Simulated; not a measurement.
# SiC: what strain does to the gap

Moissanite 3C (SiC), cubic, space group F4̄3m (No. 216), with a = 4.379 Å. The plane perpendicular to [001] was stretched or squeezed and the cell left free along [001], as in a thin film on a substrate; bands by Quantum ESPRESSO with PBE. The gap is that between the band edges, searched over the whole zone.

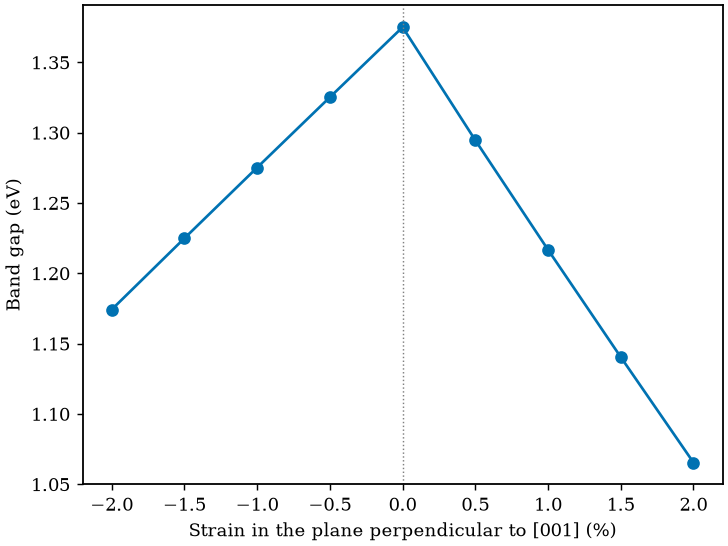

Strain of either sign narrows the gap from its 1.38 eV at rest: compression by 100 meV per percent, stretching by 161 meV per percent, taken from the steps next to rest. Such a kink is the mark of degenerate band edges: strain makes directions of the cubic crystal unequal, the levels or valleys part, and the one that moves into the gap sets it. Gaps from PBE tend to fall short of measured ones.

Values given without a source come from calculations.

Wall times in the study that this comes from, which may hold more runs than are used here (Quantum ESPRESSO's pw.x, PBE, SiC, 2 atoms, cutoff 82 Ry), all on 4 MPI ranks of Intel Xeon at 2.70GHz, shared host:

| run | k-mesh | dense mesh | runs | wall time |
| --- | --- | --- | --- | --- |
| SCF | 8×8×8 | – | 20 | 4.5 to 9.3 s each |
| cell relaxation | 8×8×8 | – | 1 | 19 s |
| states at fixed density | 16×16×16 | 16×16×16 | 1 | 15 s |
| bands at fixed density | – | – | 26 | 3.1 to 25 s each |
| states at fixed density | 12×12×12 | 12×12×12 | 8 | 15 to 17 s each |

Each time is that of one step. Some steps read the files of earlier runs, which need not all be listed here.

[This study's Quantum ESPRESSO runs used version 7.5.]
